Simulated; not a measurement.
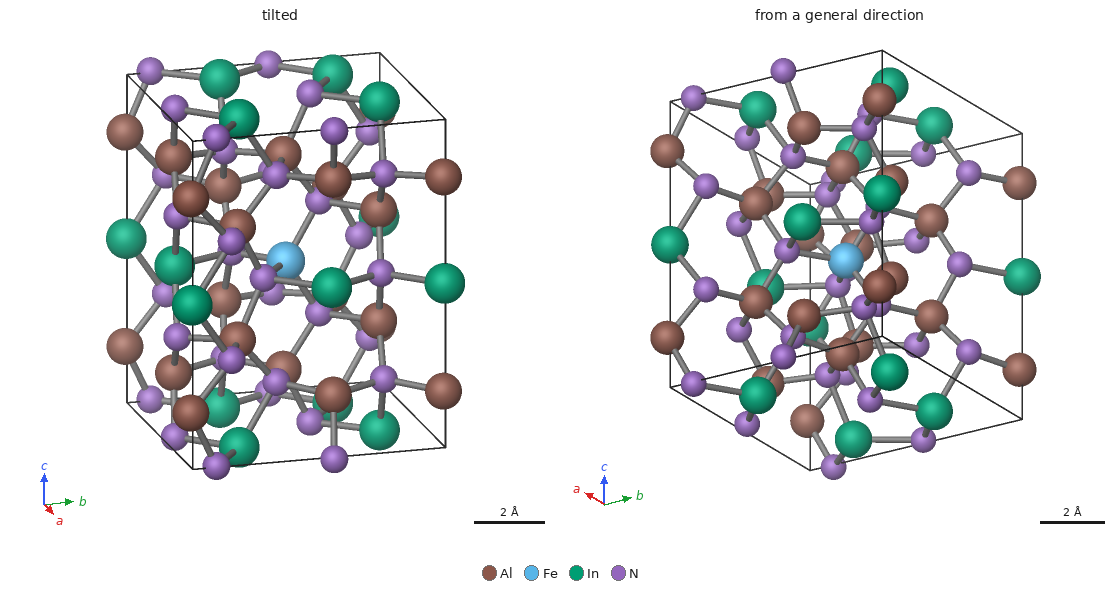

Structure drawing (ball-and-stick), viewed slightly off an axis and from a general direction. Lines trace the edges of the supercell. The host is Al2InN3, in a cell of 48 sites, and the cell carries a charge of +1.

Question: Name the defect and give its surroundings.

Answer: Iron on an indium site (a substitutional impurity). It is bonded to four N in a distorted tetrahedral arrangement at about 1.9 to 2.0 Å.

Calculation details: DFT PBE, scalar-relativistic, plane waves, PAW; a cutoff energy of 420 eV, a 2×2×2 sampling of the Brillouin zone, Gaussian smearing of 0.01 eV, collinear spins.

Question: Does the cell have a net magnetic moment?

Answer: Yes, 4.0 μB in the cell.

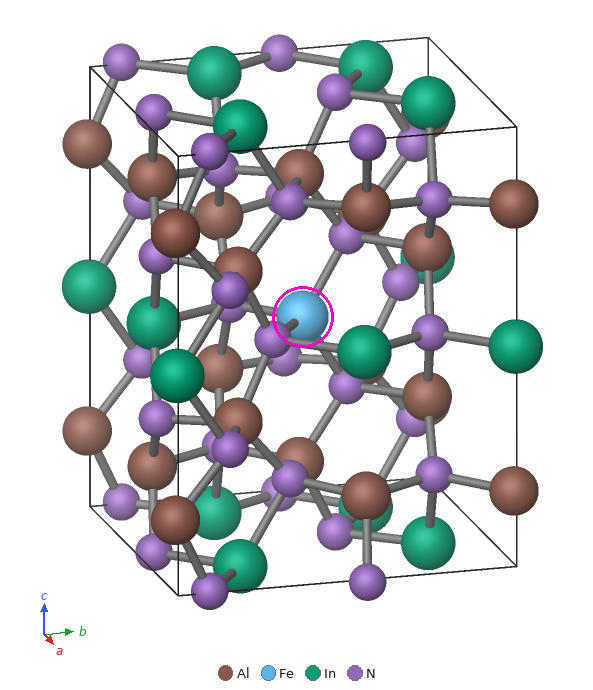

The same cell with a ring at the defect's site.

The atoms were relaxed in the host's cell with DFT PBE, scalar-relativistic, plane waves, PAW.

Time and hardware: the PBE relaxation behind this (48 atoms in its input) took 34 s on 4 threads of Intel Xeon Platinum 8488C (Sapphire Rapids), with a peak memory of 2.4 GiB. The machine was shared, so the time is rough. The program was a development build.
